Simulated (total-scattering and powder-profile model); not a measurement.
# Cs₄PbBr₆ on a powder diffractometer, simulated

Cs₄PbBr₆ (space group R3̄c, No. 167), a = 13.722 Å and c = 17.299 Å. The scan is simulated, not measured: kinematic lines for Cu Kα₁ radiation, an instrument's peak width, a background and counting noise; each point is the mean of four steps.

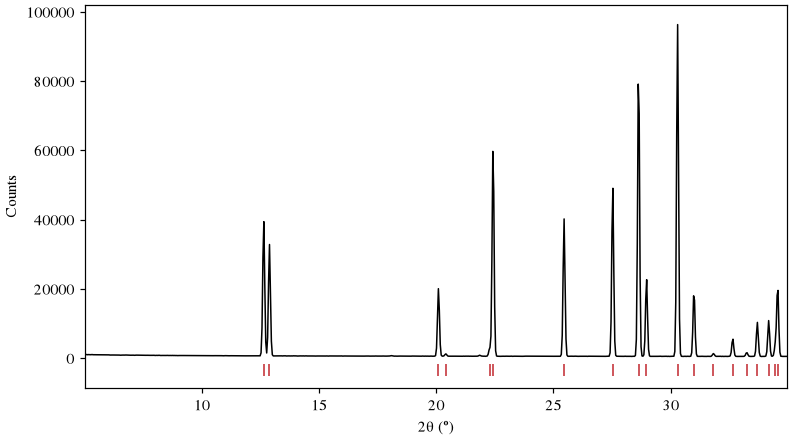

The ticks mark the lines that reach 0.4 % of the strongest. Of the 15 that reach 3 % of the strongest, 14 form maxima of their own and one merges with a neighbour. The highest peak, at 30.29°, is (223) with d = 2.948 Å.
